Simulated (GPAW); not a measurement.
# X-ray absorption near the S K edge of CdS beside the emission into the same level

Hawleyite (CdS), cubic, space group F4̄3m (No. 216); a = 5.833 Å. The nearest neighbours of the S atom in question are four Cd at 2.53 Å. GPAW gave the spectrum, with PBE and dipole transitions into the empty bands. The core level stays filled, so the final states are those of the ground state. Each line is drawn as a Gaussian of 0.9 eV full width that widens to 3.5 eV at 25 eV.

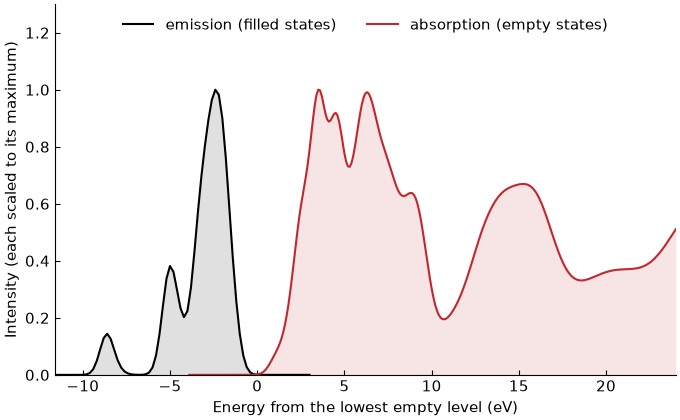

The emission is strongest 2.4 eV below the lowest empty level, the absorption 3.5 eV above it. Between them lies the band gap, 1.1 eV on the mesh used (too small, as usual with PBE). Both parts show the p character at the S atom: emission that of the filled bands, absorption that of the empty ones. Such bands belong to the neighbours as well. The missing core hole would change the absorption, in the first few eV most of all.

Unless a measurement is named, the values are calculated.

What the underlying runs cost (GPAW, PBE, CdS, 2 atoms, k-mesh 7×7×7, cutoff 430 eV), all on 4 MPI ranks of AMD EPYC 9R14 (Zen 4), shared host:

| run | spectrum's k-mesh | empty bands | wall time |
| --- | --- | --- | --- |
| SCF | – | – | 3.9 s |
| core-level spectrum | 7×7×7 | 33 | 8.5 s |
